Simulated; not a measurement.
# Al2BH4OF: a short trajectory

What does Al2BH4OF do in its first 20 fs with a Nosé-Hoover thermostat, with the temperature set to 1000 K?

Computed with an electronic-structure code, Gaussian basis. Level: r2SCAN/6-31G* with rVV10 dispersion.

**1. Structure used throughout**

The structure was relaxed beforehand with PBE0-D4/def2-TZVP.

9 atoms, charge 0, spin multiplicity 1.

Atoms are counted from 1 here; the program's logs count them from 0.

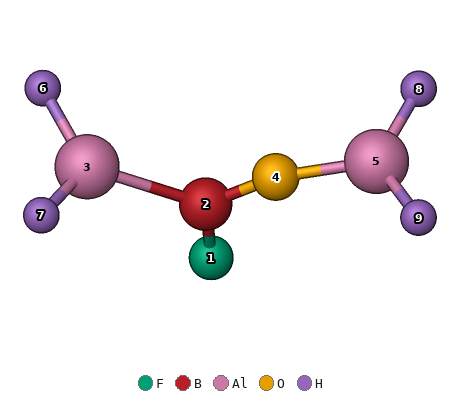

The structure; fluorine teal, boron red, aluminium pink, oxygen amber, hydrogen purple; atoms are numbered from 1 in the order of the file.

**2. Dynamics**

Input file in.yaml:

```yaml
crystal:
  periodic: [false, false, false]
  atoms:
    - {symbol: F, position_ang: [-1.471801, -0.876554, 1.192923]}
    - {symbol: B, position_ang: [-0.360076, -0.316965, 0.676204]}
    - {symbol: Al, position_ang: [1.338982, 0.038754, 1.951095]}
    - {symbol: O, position_ang: [-0.382361, -0.011267, -0.624410]}
    - {symbol: Al, position_ang: [-0.893179, 0.184898, -2.228976]}
    - {symbol: H, position_ang: [1.526578, 1.425588, 2.710956]}
    - {symbol: H, position_ang: [2.475675, -1.060153, 2.140999]}
    - {symbol: H, position_ang: [-1.578837, 1.553686, -2.602198]}
    - {symbol: H, position_ang: [-0.566383, -0.984187, -3.233693]}
basis:
  gaussian: {orbitals: "6-31G*"}
magnetization: {spin_polarized: true, initial_magnetization: 0}
hamiltonian: {xc: {name: r2SCAN}, dispersion: rvv10}
md: {timestep: 1 fs, n_steps: 20, ensemble: nvt_nose_hoover, temperature: 1000, initial_velocities: maxwell_boltzmann, seed: 61}
```

Command:

```
> dft run in.yaml --threads 2 --pin off --events-out ev --progress --plain --max-ram 4352MiB
```

The program printed:

```text
Functional definition: r2SCAN+rVV10
  name "r2SCAN+rVV10"
  cite "Furness, Kaplan, Ning, Perdew & Sun, J. Phys. Chem. Lett. 11, 8208 (2020) doi:10.1021/acs.jpclett.0c02405"
  cite "Furness, Kaplan, Ning, Perdew & Sun, J. Phys. Chem. Lett. 11, 9248 (2020) doi:10.1021/acs.jpclett.0c03077"
  cite "Vydrov & Van Voorhis, J. Chem. Phys. 133, 244103 (2010) doi:10.1063/1.3521275"
  cite "Sabatini, Gorni & de Gironcoli, Phys. Rev. B 87, 041108(R) (2013) doi:10.1103/PhysRevB.87.041108"
  cite "Ning et al., Phys. Rev. B 106, 075422 (2022) doi:10.1103/PhysRevB.106.075422"
  parent "r2scan"
  parameter k0 = 0.174
  parameter k1 = 0.065
  parameter a1 = 4.9479
  exchange = r2scan_x(k0 = k0, k1 = k1, a1 = a1)
  correlation = r2scan_c + rvv10(11.95, 0.0093)
992 factors; their error is unknown
mean field evaluation 1: about -18689.1184 eV, gradient 4.0e1 eV
mean field evaluation 2: about -18657.5853 eV, gradient 9.2e1 eV
mean field evaluation 4: about -18694.5821 eV, gradient 8.7e0 eV
mean field evaluation 8: about -18694.8202 eV, gradient 5.7e-2 eV
mean field evaluation 16: about -18694.7776 eV, gradient 2.0e-5 eV
mean field -18694.77756722 eV, -687.0204038199 hartree, gradient 2.0e-5 eV, S^2 0.000000; 0 other end points of the search recorded, 0 dependent functions left out
the calculation of the forces begins
reference -18694.77759225 eV, -687.0204047399 hartree; 26, 26 occupied and 65, 65 virtual orbitals, 992 factors
md step     0: t =     0.00 fs  T =  1000.0 K  F+E_penalty+E_count = -18694.77756722 eV  E_kin = 0.904820 eV  conserved = -18693.87274722 eV  (30 SCF iters)
these checks for a lower state are left out or cut short: starts, cluster_reference, orbital_swaps, neighbouring_geometries, increment
992 factors; their error is unknown
mean field -18694.75551953 eV, -687.0195935822 hartree, gradient 1.2e-5 eV, S^2 0.000000; 0 other end points of the search recorded, 0 dependent functions left out
the calculation of the forces begins
reference -18694.75554457 eV, -687.0195945025 hartree; 26, 26 occupied and 65, 65 virtual orbitals, 992 factors
md step     1: t =     1.00 fs  T =   976.3 K  F+E_penalty+E_count = -18694.75551953 eV  E_kin = 0.883390 eV  conserved = -18693.87213032 eV  (32 SCF iters)
these checks for a lower state are left out or cut short: starts, cluster_reference, orbital_swaps, neighbouring_geometries, increment
992 factors; their error is unknown
mean field -18694.69109827 eV, -687.0172261448 hartree, gradient 1.3e-5 eV, S^2 0.000000; 0 other end points of the search recorded, 0 dependent functions left out
the calculation of the forces begins
reference -18694.69112331 eV, -687.0172270648 hartree; 26, 26 occupied and 65, 65 virtual orbitals, 992 factors
md step     2: t =     2.00 fs  T =   906.7 K  F+E_penalty+E_count = -18694.69109827 eV  E_kin = 0.820409 eV  conserved = -18693.87069473 eV  (33 SCF iters)
these checks for a lower state are left out or cut short: starts, cluster_reference, orbital_swaps, neighbouring_geometries, increment
992 factors; their error is unknown
mean field evaluation 32: about -18694.6457 eV, gradient 8.6e-3 eV
mean field -18694.60621119 eV, -687.0141066021 hartree, gradient 1.3e-5 eV, S^2 0.000000; 0 other end points of the search recorded, 0 dependent functions left out
the calculation of the forces begins
reference -18694.60623621 eV, -687.0141075214 hartree; 26, 26 occupied and 65, 65 virtual orbitals, 992 factors
md step     3: t =     3.00 fs  T =   814.5 K  F+E_penalty+E_count = -18694.60621119 eV  E_kin = 0.737013 eV  conserved = -18693.86922352 eV  (32 SCF iters)
these checks for a lower state are left out or cut short: starts, cluster_reference, orbital_swaps, neighbouring_geometries, increment
992 factors; their error is unknown
mean field -18694.52373835 eV, -687.0110757812 hartree, gradient 1.3e-5 eV, S^2 0.000000; 0 other end points of the search recorded, 0 dependent functions left out
the calculation of the forces begins
reference -18694.52376335 eV, -687.0110766999 hartree; 26, 26 occupied and 65, 65 virtual orbitals, 992 factors
md step     4: t =     4.00 fs  T =   724.3 K  F+E_penalty+E_count = -18694.52373835 eV  E_kin = 0.655404 eV  conserved = -18693.86840330 eV  (32 SCF iters)
these checks for a lower state are left out or cut short: starts, cluster_reference, orbital_swaps, neighbouring_geometries, increment
992 factors; their error is unknown
mean field -18694.45711019 eV, -687.0086272412 hartree, gradient 1.3e-5 eV, S^2 0.000000; 0 other end points of the search recorded, 0 dependent functions left out
the calculation of the forces begins
reference -18694.45713517 eV, -687.0086281594 hartree; 26, 26 occupied and 65, 65 virtual orbitals, 992 factors
md step     5: t =     5.00 fs  T =   650.8 K  F+E_penalty+E_count = -18694.45711019 eV  E_kin = 0.588885 eV  conserved = -18693.86836640 eV  (33 SCF iters)
these checks for a lower state are left out or cut short: starts, cluster_reference, orbital_swaps, neighbouring_geometries, increment
992 factors; their error is unknown
mean field -18694.40786519 eV, -687.0068175208 hartree, gradient 1.3e-5 eV, S^2 0.000000; 0 other end points of the search recorded, 0 dependent functions left out
the calculation of the forces begins
reference -18694.40789017 eV, -687.0068184388 hartree; 26, 26 occupied and 65, 65 virtual orbitals, 992 factors
md step     6: t =     6.00 fs  T =   596.1 K  F+E_penalty+E_count = -18694.40786519 eV  E_kin = 0.539356 eV  conserved = -18693.86875528 eV  (33 SCF iters)
these checks for a lower state are left out or cut short: starts, cluster_reference, orbital_swaps, neighbouring_geometries, increment
992 factors; their error is unknown
mean field evaluation 64: about -18694.3705 eV, gradient 1.3e-5 eV
mean field -18694.37045817 eV, -687.0054428384 hartree, gradient 1.4e-5 eV, S^2 0.000000; 0 other end points of the search recorded, 0 dependent functions left out
the calculation of the forces begins
reference -18694.37048316 eV, -687.0054437567 hartree; 26, 26 occupied and 65, 65 virtual orbitals, 992 factors
md step     7: t =     7.00 fs  T =   554.4 K  F+E_penalty+E_count = -18694.37045817 eV  E_kin = 0.501647 eV  conserved = -18693.86919621 eV  (35 SCF iters)
these checks for a lower state are left out or cut short: starts, cluster_reference, orbital_swaps, neighbouring_geometries, increment
992 factors; their error is unknown
mean field -18694.33784580 eV, -687.0042443557 hartree, gradient 1.4e-5 eV, S^2 0.000000; 0 other end points of the search recorded, 0 dependent functions left out
the calculation of the forces begins
reference -18694.33787081 eV, -687.0042452748 hartree; 26, 26 occupied and 65, 65 virtual orbitals, 992 factors
md step     8: t =     8.00 fs  T =   518.2 K  F+E_penalty+E_count = -18694.33784580 eV  E_kin = 0.468841 eV  conserved = -18693.86956313 eV  (33 SCF iters)
these checks for a lower state are left out or cut short: starts, cluster_reference, orbital_swaps, neighbouring_geometries, increment
992 factors; their error is unknown
mean field -18694.30403616 eV, -687.0030018746 hartree, gradient 1.4e-5 eV, S^2 0.000000; 0 other end points of the search recorded, 0 dependent functions left out
the calculation of the forces begins
reference -18694.30406122 eV, -687.0030027953 hartree; 26, 26 occupied and 65, 65 virtual orbitals, 992 factors
md step     9: t =     9.00 fs  T =   480.8 K  F+E_penalty+E_count = -18694.30403616 eV  E_kin = 0.434999 eV  conserved = -18693.86979975 eV  (34 SCF iters)
these checks for a lower state are left out or cut short: starts, cluster_reference, orbital_swaps, neighbouring_geometries, increment
992 factors; their error is unknown
mean field -18694.26549741 eV, -687.0015856014 hartree, gradient 1.4e-5 eV, S^2 0.000000; 0 other end points of the search recorded, 0 dependent functions left out
the calculation of the forces begins
reference -18694.26552251 eV, -687.0015865241 hartree; 26, 26 occupied and 65, 65 virtual orbitals, 992 factors
md step    10: t =    10.00 fs  T =   438.5 K  F+E_penalty+E_count = -18694.26549741 eV  E_kin = 0.396765 eV  conserved = -18693.86972613 eV  (34 SCF iters)
these checks for a lower state are left out or cut short: starts, cluster_reference, orbital_swaps, neighbouring_geometries, increment
992 factors; their error is unknown
mean field -18694.22398581 eV, -687.0000600785 hartree, gradient 1.4e-5 eV, S^2 0.000000; 0 other end points of the search recorded, 0 dependent functions left out
the calculation of the forces begins
reference -18694.22401099 eV, -687.0000610036 hartree; 26, 26 occupied and 65, 65 virtual orbitals, 992 factors
md step    11: t =    11.00 fs  T =   393.6 K  F+E_penalty+E_count = -18694.22398581 eV  E_kin = 0.356120 eV  conserved = -18693.86911198 eV  (34 SCF iters)
these checks for a lower state are left out or cut short: starts, cluster_reference, orbital_swaps, neighbouring_geometries, increment
992 factors; their error is unknown
mean field evaluation 96: about -18694.1895 eV, gradient 1.0e-1 eV
mean field -18694.18956446 eV, -686.9987951171 hartree, gradient 1.4e-5 eV, S^2 0.000000; 0 other end points of the search recorded, 0 dependent functions left out
the calculation of the forces begins
reference -18694.18958970 eV, -686.9987960447 hartree; 26, 26 occupied and 65, 65 virtual orbitals, 992 factors
md step    12: t =    12.00 fs  T =   357.0 K  F+E_penalty+E_count = -18694.18956446 eV  E_kin = 0.323030 eV  conserved = -18693.86804919 eV  (32 SCF iters)
these checks for a lower state are left out or cut short: starts, cluster_reference, orbital_swaps, neighbouring_geometries, increment
992 factors; their error is unknown
mean field -18694.17837255 eV, -686.9983838220 hartree, gradient 1.3e-5 eV, S^2 0.000000; 0 other end points of the search recorded, 0 dependent functions left out
the calculation of the forces begins
reference -18694.17839785 eV, -686.9983847518 hartree; 26, 26 occupied and 65, 65 virtual orbitals, 992 factors
md step    13: t =    13.00 fs  T =   345.8 K  F+E_penalty+E_count = -18694.17837255 eV  E_kin = 0.312929 eV  conserved = -18693.86725117 eV  (32 SCF iters)
these checks for a lower state are left out or cut short: starts, cluster_reference, orbital_swaps, neighbouring_geometries, increment
992 factors; their error is unknown
mean field -18694.20196524 eV, -686.9992508374 hartree, gradient 1.3e-5 eV, S^2 0.000000; 0 other end points of the search recorded, 0 dependent functions left out
the calculation of the forces begins
reference -18694.20199059 eV, -686.9992517688 hartree; 26, 26 occupied and 65, 65 virtual orbitals, 992 factors
md step    14: t =    14.00 fs  T =   372.0 K  F+E_penalty+E_count = -18694.20196524 eV  E_kin = 0.336616 eV  conserved = -18693.86749875 eV  (32 SCF iters)
these checks for a lower state are left out or cut short: starts, cluster_reference, orbital_swaps, neighbouring_geometries, increment
992 factors; their error is unknown
mean field -18694.25628344 eV, -687.0012469946 hartree, gradient 1.2e-5 eV, S^2 0.000000; 0 other end points of the search recorded, 0 dependent functions left out
the calculation of the forces begins
reference -18694.25630881 eV, -687.0012479266 hartree; 26, 26 occupied and 65, 65 virtual orbitals, 992 factors
md step    15: t =    15.00 fs  T =   431.1 K  F+E_penalty+E_count = -18694.25628344 eV  E_kin = 0.390103 eV  conserved = -18693.86876005 eV  (32 SCF iters)
these checks for a lower state are left out or cut short: starts, cluster_reference, orbital_swaps, neighbouring_geometries, increment
992 factors; their error is unknown
mean field evaluation 128: about -18694.3223 eV, gradient 1.2e-5 eV
mean field -18694.32226422 eV, -687.0036717434 hartree, gradient 1.2e-5 eV, S^2 0.000000; 0 other end points of the search recorded, 0 dependent functions left out
the calculation of the forces begins
reference -18694.32228958 eV, -687.0036726754 hartree; 26, 26 occupied and 65, 65 virtual orbitals, 992 factors
md step    16: t =    16.00 fs  T =   503.1 K  F+E_penalty+E_count = -18694.32226422 eV  E_kin = 0.455188 eV  conserved = -18693.87020356 eV  (32 SCF iters)
these checks for a lower state are left out or cut short: starts, cluster_reference, orbital_swaps, neighbouring_geometries, increment
992 factors; their error is unknown
mean field -18694.37786667 eV, -687.0057150958 hartree, gradient 1.1e-5 eV, S^2 0.000000; 0 other end points of the search recorded, 0 dependent functions left out
the calculation of the forces begins
reference -18694.37789201 eV, -687.0057160269 hartree; 26, 26 occupied and 65, 65 virtual orbitals, 992 factors
md step    17: t =    17.00 fs  T =   564.4 K  F+E_penalty+E_count = -18694.37786667 eV  E_kin = 0.510641 eV  conserved = -18693.87102807 eV  (32 SCF iters)
these checks for a lower state are left out or cut short: starts, cluster_reference, orbital_swaps, neighbouring_geometries, increment
992 factors; their error is unknown
mean field -18694.41011245 eV, -687.0069001061 hartree, gradient 1.1e-5 eV, S^2 0.000000; 0 other end points of the search recorded, 0 dependent functions left out
the calculation of the forces begins
reference -18694.41013775 eV, -687.0069010359 hartree; 26, 26 occupied and 65, 65 virtual orbitals, 992 factors
992 factors; their error is unknown
mean field evaluation 160: about -18694.4101 eV, gradient 5.8e-5 eV
mean field -18694.41011245 eV, -687.0069001061 hartree, gradient 1.1e-5 eV, S^2 0.000000; 1 other end points of the search recorded, 0 dependent functions left out
the calculation of the forces begins
reference -18694.41013775 eV, -687.0069010359 hartree; 26, 26 occupied and 65, 65 virtual orbitals, 992 factors
md step    18: t =    18.00 fs  T =   600.9 K  F+E_penalty+E_count = -18694.41011245 eV  E_kin = 0.543734 eV  conserved = -18693.87096442 eV  (32 SCF iters)
these checks for a lower state are left out or cut short: starts, cluster_reference, orbital_swaps, neighbouring_geometries, increment
992 factors; their error is unknown
mean field -18694.41959568 eV, -687.0072486085 hartree, gradient 1.1e-5 eV, S^2 0.000000; 0 other end points of the search recorded, 0 dependent functions left out
the calculation of the forces begins
reference -18694.41962094 eV, -687.0072495367 hartree; 26, 26 occupied and 65, 65 virtual orbitals, 992 factors
md step    19: t =    19.00 fs  T =   613.2 K  F+E_penalty+E_count = -18694.41959568 eV  E_kin = 0.554849 eV  conserved = -18693.87019475 eV  (32 SCF iters)
these checks for a lower state are left out or cut short: starts, cluster_reference, orbital_swaps, neighbouring_geometries, increment
992 factors; their error is unknown
mean field -18694.41771868 eV, -687.0071796301 hartree, gradient 2.6e-5 eV, S^2 0.000000; 0 other end points of the search recorded, 0 dependent functions left out
the calculation of the forces begins
reference -18694.41774390 eV, -687.0071805568 hartree; 26, 26 occupied and 65, 65 virtual orbitals, 992 factors
992 factors; their error is unknown
mean field evaluation 192: about -18694.4177 eV, gradient 4.3e-5 eV
mean field -18694.41771868 eV, -687.0071796301 hartree, gradient 2.5e-5 eV, S^2 0.000000; 1 other end points of the search recorded, 0 dependent functions left out
the calculation of the forces begins
reference -18694.41774390 eV, -687.0071805568 hartree; 26, 26 occupied and 65, 65 virtual orbitals, 992 factors
md step    20: t =    20.00 fs  T =   613.2 K  F+E_penalty+E_count = -18694.41771868 eV  E_kin = 0.554838 eV  conserved = -18693.86924465 eV  (32 SCF iters)
Total energy: -18694.41774390 eV, -687.0071805568 hartree
Atom 0 at    -1.434702    -0.887145     1.277362 Å, force    -0.224506     0.228465    -0.503321 eV/Å
Atom 1 at    -0.392528    -0.243943     0.689394 Å, force     0.677993    -0.628243     0.741279 eV/Å
Atom 2 at     1.337687     0.007983     1.972625 Å, force    -0.560728    -0.541118    -0.488322 eV/Å
Atom 3 at    -0.353697     0.006159    -0.620790 Å, force    -0.992137     0.053838    -1.571105 eV/Å
Atom 4 at    -0.926856     0.171585    -2.310419 Å, force     0.304995     1.378186     1.207489 eV/Å
Atom 5 at     1.676924     1.459037     2.362517 Å, force     0.435517     0.758620     0.396104 eV/Å
Atom 6 at     2.195351    -1.251221     2.473900 Å, force     0.026742     0.106520     0.015414 eV/Å
Atom 7 at    -2.021921     1.410892    -2.655738 Å, force     0.541756    -1.065013     0.275911 eV/Å
Atom 8 at     0.136634    -0.363838    -3.351304 Å, force    -0.209632    -0.291256    -0.073449 eV/Å
Dipole moment:    -0.162931    -0.073383    -0.399499 e Å
```

Wall time 3.2 min (2 threads of Arm Neoverse V2, shared host).

**3. Frames and traces**

One row in 1; energies are counted from the first frame:

| time (fs) | T (K) | potential (meV) | conserved (meV) | Al5–H8 (Å) |
| --- | --- | --- | --- | --- |
| 0.0 | 1000 | 0.0 | 0.00 | 1.576 |
| 1.0 | 976 | 22.0 | 0.62 | 1.613 |
| 2.0 | 907 | 86.5 | 2.05 | 1.646 |
| 3.0 | 815 | 171.4 | 3.52 | 1.672 |
| 4.0 | 724 | 253.8 | 4.34 | 1.688 |
| 5.0 | 651 | 320.5 | 4.38 | 1.693 |
| 6.0 | 596 | 369.7 | 3.99 | 1.686 |
| 7.0 | 554 | 407.1 | 3.55 | 1.668 |
| 8.0 | 518 | 439.7 | 3.18 | 1.641 |
| 9.0 | 481 | 473.5 | 2.95 | 1.608 |
| 10.0 | 439 | 512.1 | 3.02 | 1.572 |
| 11.0 | 394 | 553.6 | 3.64 | 1.538 |
| 12.0 | 357 | 588.0 | 4.70 | 1.513 |
| 13.0 | 346 | 599.2 | 5.50 | 1.500 |
| 14.0 | 372 | 575.6 | 5.25 | 1.502 |
| 15.0 | 431 | 521.3 | 3.99 | 1.519 |
| 16.0 | 503 | 455.3 | 2.54 | 1.548 |
| 17.0 | 564 | 399.7 | 1.72 | 1.585 |
| 18.0 | 601 | 367.5 | 1.78 | 1.624 |
| 19.0 | 613 | 358.0 | 2.55 | 1.660 |
| 20.0 | 613 | 359.8 | 3.50 | 1.689 |

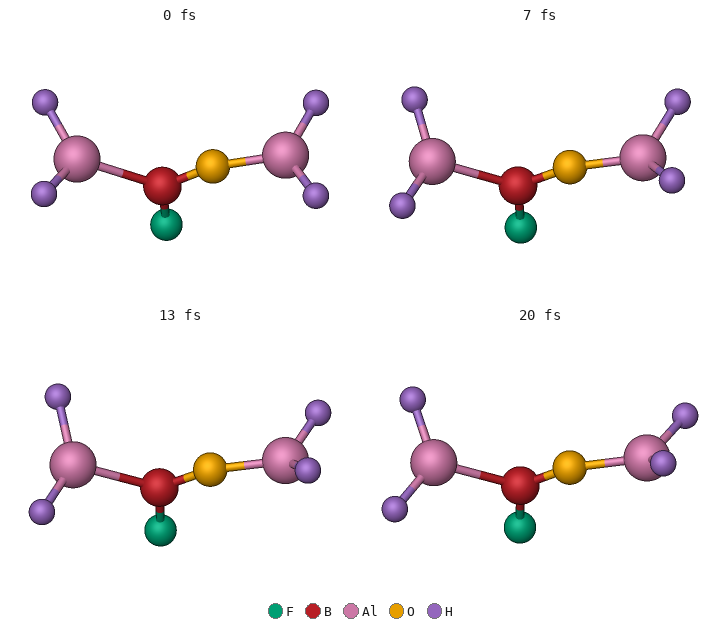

Four frames; sticks are those of the first frame.

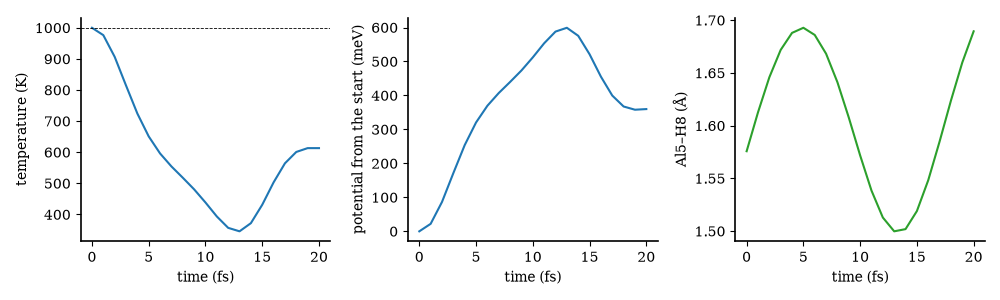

Temperature (the set value dashed), potential energy and the bond that swings most.

Positions (Å) and forces (eV/Å) at 20.0 fs:

```xyz
9

F    -1.435   -0.887    1.277   -0.225    0.228   -0.503
B    -0.393   -0.244    0.689    0.678   -0.628    0.741
Al    1.338    0.008    1.973   -0.561   -0.541   -0.488
O    -0.354    0.006   -0.621   -0.992    0.054   -1.571
Al   -0.927    0.172   -2.310    0.305    1.378    1.207
H     1.677    1.459    2.363    0.436    0.759    0.396
H     2.195   -1.251    2.474    0.027    0.107    0.015
H    -2.022    1.411   -2.656    0.542   -1.065    0.276
H     0.137   -0.364   -3.351   -0.210   -0.291   -0.073
```

**4. Summary of results**

| quantity | value |
| --- | --- |
| length | 20 steps of 1.0 fs |
| temperature, first and last frame | 1000, 613 K |
| temperature, second half | mean 476 K, from 346 to 613 K |
| swing of the potential | 599 meV |
| largest change of the conserved energy | 5.50 meV |
| range of Al5–H8 | 1.500 to 1.693 Å |

From 1000 K at the start the temperature swings between 346 and 1000 K: with 9 atoms there is no steady value. The conserved energy moves by 5.50 meV, 0.9 % of the potential's swing, so the step is short enough for this stretch. Al5–H8 swings most, by 0.19 Å; no bond breaks. A run of 20 fs gives no averages.
